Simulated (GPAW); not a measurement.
## Bands by layer and vacuum level of monolayer T-CdI2

Wanted: the bands by layer, the work function or ionisation potential, and valence spectra of monolayer T-CdI2. Spin–orbit coupling is left out of the bands unless a step names it.

Main program and level: GPAW 26.7.0; DFT, PBEsol, PAW datasets of GPAW, plane waves, scalar-relativistic.

### Step 1. Starting point

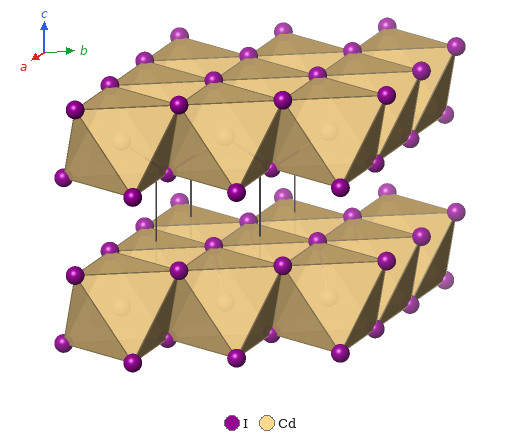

Start, viewed slightly off an axis; iodine purple, cadmium orange. 2×2×1 cells are drawn. Some periodic images of atoms are drawn too.

Structure file:

```
I Cd
1.0
     4.24400    0.00000    0.00000
    -2.12200    3.67541    0.00000
     0.00000    0.00000    6.85900
I Cd
2 1
Direct
  0.66667 0.33333 0.75080
  0.33333 0.66667 0.24920
  0.00000 0.00000 0.00000
```

### Step 2. The crystal that the slab is cut from

The crystal itself, as given and without relaxation, is the reference for what the surface changes.

The input, run.py:

```python
import json
import numpy as np
from ase import Atoms
from ase.parallel import paropen
from gpaw import GPAW, PW, FermiDirac, Mixer, MixerDif, setup_paths

setup_paths.insert(0, '.')
atoms = Atoms(['I', 'I', 'Cd'],
              cell=[[4.244, 0.0, 0.0], [-2.122, 3.675412, 0.0], [0.0, 0.0, 6.859]],
              scaled_positions=[[0.666667, 0.333333, 0.7508], [0.333333, 0.666667, 0.2492], [0.0, 0.0, 0.0]],
              pbc=(True, True, True))
params = dict(mode=PW(420),
              xc='PBEsol',
              kpts={'size': (6, 6, 4), 'gamma': True},
              occupations=FermiDirac(0.02),
              nbands=-4,
              maxiter=200,
              txt='gs.txt')
atoms.calc = calc = GPAW(**params)
atoms.get_potential_energy()
ef = calc.get_fermi_level()
nk, ns = len(calc.get_ibz_k_points()), calc.get_number_of_spins()
out = dict(free=atoms.get_potential_energy(force_consistent=True), ef=ef, nel=calc.get_number_of_electrons(), cell=atoms.cell[:], frac=atoms.get_scaled_positions(wrap=False),
           eig=[[calc.get_eigenvalues(k, s) for k in range(nk)] for s in range(ns)], forces=atoms.get_forces(apply_constraint=False))
with paropen('out.json', 'w') as f:
    json.dump(out, f, default=lambda a: a.tolist())
```

On the command line:

```console
$ gpaw-setup -f PBEsol I > setup.log
$ gpaw-setup -f PBEsol Cd > setup.log
$ OMP_NUM_THREADS=1 mpirun -n 4 gpaw python run.py > run.log
```

Numbers of over 12 decimals in the logs are rounded to 6 here.

Log:

```text
__  _  _
 | _ |_)|_||  |
 |__||  | ||/\| - 26.7.0

units:  Angstrom and eV
cores:  4
OpenMP: True

Versions:

Paths:

Git-hashes:

OMP_NUM_THREADS: 1

Environment variables:
  GPAW_CPUPY:          False
  GPAW_DEBUG:          False
  GPAW_MPI_BACKEND:    cgpaw
  GPAW_MPI_OPTIONS:    None
  GPAW_NO_C_EXTENSION: False
  GPAW_NO_GPU_MPI:     False
  GPAW_TRACE:          False
  GPAW_USE_GPUS:       False

Input parameters:
  mode=PW(ecut=420.0),
  kpts=MonkhorstPack(size=(6, 6, 4), gamma=True),
  maxiter=200,
  nbands=-4,
  occupations=Occupations(name='fermi-dirac', width=0.02, fixmagmom=False),
  xc=XC(name='PBEsol')

Diagonalizing LCAO Hamiltonian
Converting LCAO to pw mode

             I

         I

       Cd

Atoms  # Å, Bohr magnetons
|   | symbol |         x |        y |        z |    initial magnetic moments |
|---|--------|-----------|----------|----------|-----------------------------|
| 0 |      I |  2.122002 | 1.225136 | 5.149737 | ( 0.0000,  0.0000,  0.0000) |
| 1 |      I | -0.000002 | 2.450276 | 1.709263 | ( 0.0000,  0.0000,  0.0000) |
| 2 |     Cd |  0.000000 | 0.000000 | 0.000000 | ( 0.0000,  0.0000,  0.0000) |

Unit cell  # Å
| periodic |         x |        y |        z |  lengths |     angles |
|----------|-----------|----------|----------|----------|------------|
|      yes |  4.244000 | 0.000000 | 0.000000 | 4.244000 |  90.000000 |
|      yes | -2.122000 | 3.675412 | 0.000000 | 4.244000 |  90.000000 |
|      yes |  0.000000 | 0.000000 | 6.859000 | 6.859000 | 119.999999 |

Number of symmetries: 2
Symmetry operations  # r_c * U_cc + t_c -> r_c
|   | kind |            matrix            |
|---|------|------------------------------|
| 0 |  E   |  1, 0, 0,  0, 1, 0,  0, 0, 1 |
| 1 |  i   | -1, 0, 0,  0,-1, 0,  0, 0,-1 |

BZ-sampling:
  Number of BZ points: 144
  Number of IBZ points: 76

  Monkhorst-Pack size: [6, 6, 4]
  Monkhorst-Pack shift: [0.083333, 0.083333, 0.125]

K-points  # in reciprocal-cell coordinates
|     |                                coordinates |     weight |
|-----|--------------------------------------------|------------|
|   0 | (  0.00000000,   0.00000000,   0.00000000) | 0.00694444 |
|   1 | (  0.00000000,   0.00000000,   0.25000000) | 0.01388889 |
|   2 | (  0.00000000,   0.00000000,   0.50000000) | 0.00694444 |
|   3 | (  0.00000000,   0.16666667,  -0.25000000) | 0.01388889 |
|   4 | (  0.00000000,   0.16666667,   0.00000000) | 0.01388889 |
|   5 | (  0.00000000,   0.16666667,   0.25000000) | 0.01388889 |
|   6 | (  0.00000000,   0.16666667,   0.50000000) | 0.01388889 |
|   7 | (  0.00000000,   0.33333333,  -0.25000000) | 0.01388889 |
|   8 | (  0.00000000,   0.33333333,   0.00000000) | 0.01388889 |
|   9 | (  0.00000000,   0.33333333,   0.25000000) | 0.01388889 |
| ... |                                            |            |
|  75 | (  0.50000000,   0.50000000,   0.50000000) | 0.00694444 |

Plane wave coefficients: 2121
Cutoff: 420.0 eV

Spin-components: 1 (collinear spins)
Bands:           17
Projectors:      16
Spin-degeneracy: 2
Datatype:        complex128

  Storage: CPU
  Wave functions: 43_018_432 bytes (10_754_608 per core)
  Projectors: 58_201_408 bytes (14_550_352 per core)

Parallelization:
  kpt:    4
  domain: 1
  band:   1

Density:
  Valence electrons: 26.0
  Components: 1
  Grid points: [21 21 35]
  Charge: 0.0  # |e|

Potential:
  Grid points: [21 21 35]

species:
  I:
    name:    Iodine
    Z:       53.0
    valence: 7
    core:    46
    charge:  0.0  # [|e|]
    compensation charges:
      type: gauss
      rc: 0.37  # [Å]
      lmax: 2
    cutoffs:
      filter: 2.06  # [Å]
      core: 2.90  # [Å]
    projectors
    | kind |    occ | energy [eV] | rcut [Å] |
    |------|--------|-------------|----------|
    |   5s |  2.000 |     -17.423 |    1.164 |
    |   5p |  5.000 |      -7.100 |    1.164 |
    |    s |        |       9.788 |    1.164 |
    |    p |        |      20.112 |    1.164 |
    |    d |        |       0.000 |    1.164 |

    Using partial waves for I as LCAO basis

  Cd:
    name:    Cadmium
    Z:       48.0
    valence: 12
    core:    36
    charge:  0.0  # [|e|]
    compensation charges:
      type: gauss
      rc: 0.38  # [Å]
      lmax: 2
    cutoffs:
      filter: 2.12  # [Å]
      core: 2.62  # [Å]
    projectors
    | kind |    occ | energy [eV] | rcut [Å] |
    |------|--------|-------------|----------|
    |   5s |  2.000 |      -5.696 |    1.191 |
    |   5p |  0.000 |      -1.145 |    1.228 |
    |   4d | 10.000 |     -11.735 |    1.164 |
    |    s |        |      21.516 |    1.191 |
    |    p |        |      26.066 |    1.228 |
    |    d |        |      15.476 |    1.164 |

    Using partial waves for Cd as LCAO basis

Reference energy: -539022.310916  # eV

eigensolver:
  PPCG
  Converge bands: occupied
  niter=2

density mixing:
  MSR1-Mixer
  Pratt-step length: 0.05
  Maximum mixing coefficient: 0.75
  Old densities: 10
  SVD Regularization: 0.005
  Good broyden scale: 1.0
  Trust region scale: 1.0
  Backstep threshold: 4.0
  History deletion threshold: 6.0
  Fourier metric: weight=20.0, sigma=0.015

occupation numbers:
  Fermi-Dirac:
    width: 0.0200  # eV

poisson solver:
  ecut: 3360.0  # eV

xc functional:
  name: PBEsol with 2 nearest neighbor stencil

Initialization done in: 1.036 s

convergence criteria:
- Maximum [total energy] change in last 3 cyles: 0.0005 eV / valence electron
- Maximum integral of absolute [dens]ity change: 0.0001 electrons / valence electron
- Maximum integral of absolute [eigenst]ate change: 4e-08 eV^2 / valence electron
maximum number of iterations: 200

SCF iterations
|iter     |     time |      energy | eigst |  dens |
|---------|----------|-------------|-------|-------|
|iter:   1|       0s |   -6.776719 | -0.86 |       |
|iter:   2|       1s |   -6.701640 | -2.62 | -1.35 |
|iter:   3|       1s |   -6.464925 | -1.53 | -1.39 |
|iter:   4|       2s |   -6.459722 | -3.55 | -1.89 |
|iter:   5|       3s |   -6.459372c| -3.97 | -2.48 |
|iter:   6|       3s |   -6.459383c| -5.70 | -3.08 |
|iter:   7|       4s |   -6.459385c| -6.81 | -3.72 |
|iter:   8|       5s |   -6.459385c| -7.79c| -4.17c|

Converged in 8 steps
SCF loop duration: 5.843 s (0.730 s/step)
Energy contributions relative to reference atoms: (reference = -539022.310916)

Energy contributions:
  Kinetic:          19.346000
  Coulomb:         -17.387975
  Zero:              0.111823
  External:          0.000000
  Xc:               -8.529234
  Entropy:           0.000000
  Spinorbit:         0.000000
  ----------------------------
  Free energy:      -6.459385
  Extrapolated:     -6.459385

dipole moment: (-6.963371, -12.060913, -22.507899)  # |e|*Ang

Fermi level: 4.196
Eigenvalues  # (at kpt = [0.000, 0.000, 0.000])
| band index |      eig [eV] | occ [0-2] |
|------------|---------------|-----------|
|          0 |        -9.369 |     2.000 |
|        ... |               |           |
|          5 |        -4.506 |     2.000 |
|          6 |        -4.506 |     2.000 |
|          7 |        -1.005 |     2.000 |
|          8 |         2.458 |     2.000 |
|          9 |         2.458 |     2.000 |
|         10 |         2.630 |     2.000 |
|         11 |         2.630 |     2.000 |
|         12 |         2.640 |     2.000 |
|         13 |         5.161 |     0.000 |
|         14 |         7.106 |     0.000 |
|         15 |         9.063 |     0.000 |
|         16 |         9.063 |     0.000 |

Gap: 2.326 eV
Transition (v -> c):
  (s=0, k=2, n=12, [0.00, 0.00, 0.50]) -> (s=0, k=64, n=13, [0.50, 0.00, 0.50])
Direct/indirect transitions are different
Direct gap: 2.521 eV
Transition at: (s=0, k=0, n=12, [0.00, 0.00, 0.00])

Forces  # eV/Ang
|        x |        y |        z |
|----------|----------|----------|
| -0.00000 |  0.00000 |  0.09735 |  # I    0
|  0.00000 | -0.00000 | -0.09735 |  # I    1
|  0.00000 |  0.00000 |  0.00000 |  # Cd   2

Force computation time: 0.057  # s
```

It took 8.6 s on 4 MPI ranks of Intel Xeon Platinum 8488C (Sapphire Rapids), shared host.

Numbers from this step:

| Item | Value |
| --- | --- |
| free energy | -6.459 eV |
| Fermi energy | 4.196 eV |
| gap on the k-mesh | 2.326 eV |

At this level the gap is 2.33 eV on the k-mesh of the self-consistent run, which can miss the band edges.

[end of part 1 of 4]

[Logs are printed without paths, hosts, clocks, repeated set-up lines and the standing remarks that a program may print on its own settings, such as how far it seeks lower states.]

[Hosts, paths, dates, database ids (printed as entryN), source tags and the programs' standing remarks are cut or masked in the printed files.]

[Maps of the electrostatic potential energy from the unnamed code leave out the sawtooth potential of an applied field or a dipole correction, so their vacuum need not be flat; work functions include it.]
